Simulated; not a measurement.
# ε₂ of SnSe: PBE, LDA and PBEsol compared

SnSe, orthorhombic, space group Pnma (No. 62), a = 11.257 Å, b = 4.104 Å and c = 4.242 Å. The same cell was run with PBE, LDA and PBEsol on 4 × 8 × 6 k-points with the bands interpolated in between, for independent particles. The plot shows ε₂ for a field along the crystal's 4.24 Å period.

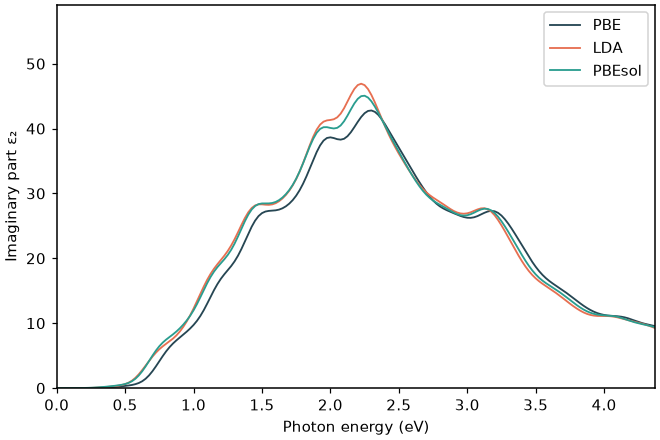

| functional | smallest vertical gap (eV) | ε∞, field along the crystal's 4.24 Å period |
| --- | --- | --- |
| PBE | 0.30 | 29.17 |
| LDA | 0.29 | 31.15 |
| PBEsol | 0.25 | 31.05 |

The vertical gaps agree to within 0.05 eV. Local fields are left out. All of these functionals as a rule give too small a gap. Spin–orbit coupling, sizeable for Sn, isn't included.

Values given without a source come from calculations.

What the underlying runs cost (SCF, optical response and bands, SnSe, 8 atoms, k-mesh 2×6×5, cutoff 420 eV, dense mesh 4×8×6), all on 4 threads of Arm Neoverse V2, shared host:

| level | wall time |
| --- | --- |
| PBEsol | 4.9 min |
| LDA | 5.1 min |
| PBE | 3.4 min |
